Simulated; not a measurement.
# Electron bands of GaCo by spin

GaCo in the cubic space group Pm3̄m, with a = 2.878 Å. Computed with r²SCAN (a plane-wave cutoff of 500 eV and 14 × 14 × 14 k-points). The cell of 2 atoms carries a moment of 0.44 μB. Zero is the Fermi level, the same for both spins.

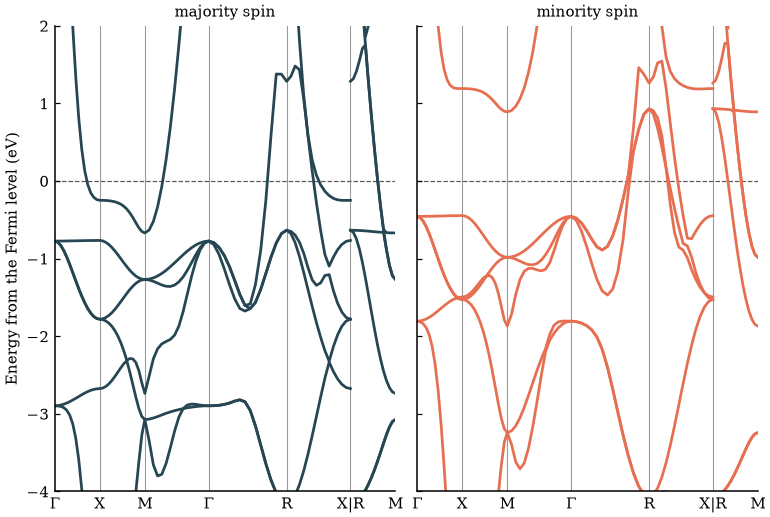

Two majority bands cross the Fermi level. Three minority bands cross the Fermi level. The bands are those of this one magnetic state; whether another order of the moments lies lower isn't tested here.

Cost of the run (SCF, bands and DOS, r2SCAN, spin-polarised, GaCo, 2 atoms, k-mesh 14×14×14, cutoff 500 eV, dense mesh 22×22×22): 30 s of wall time on 2 threads of Arm Neoverse V2, shared host.
